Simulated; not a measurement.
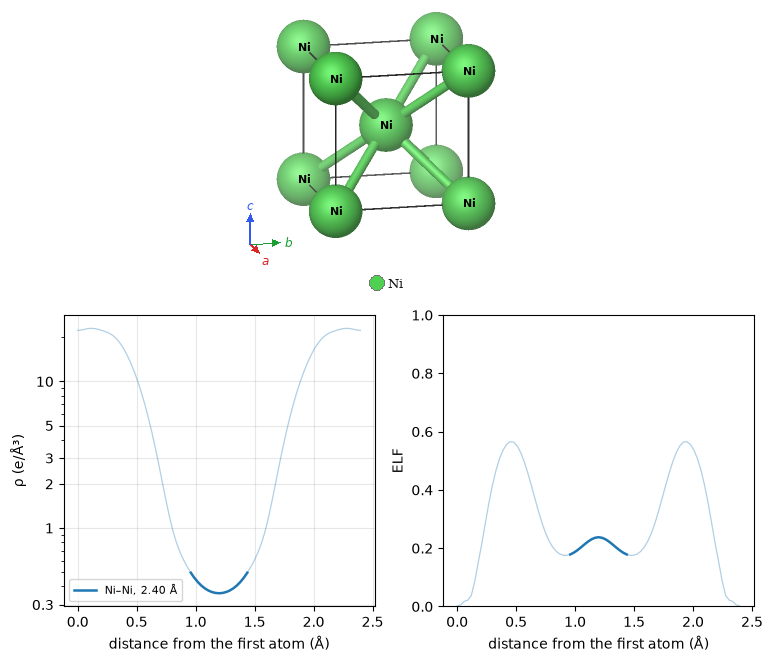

Ni. Valence pseudo-density and ELF along straight lines between neighbouring atoms. Thin, pale parts lie inside the atomic spheres. The structure is drawn too.

Space group Im-3m; a structure from a database of computed crystals, not necessarily the ambient phase; computed pressure about 12 GPa in this cell; spin-polarised.

Theory: Kohn-Sham DFT of a periodic cell, rPW86-PBE with rVV10, JTH PAW.

The density is the valence pseudo-density of a PAW calculation; it isn't the true density close to the nuclei.

**What can be read from the curves?**

Ni–Ni (2.40 Å): ρ at the midpoint is about 0.36 e/Å³; the ELF is about 0.25 at the midpoint; no localised pair shows between them.

Run time: the run behind this took 40 s of wall time on one thread of Arm Neoverse V1, with a peak memory of 0.63 GiB. The host was shared, so the time is rough. The program was a development build.
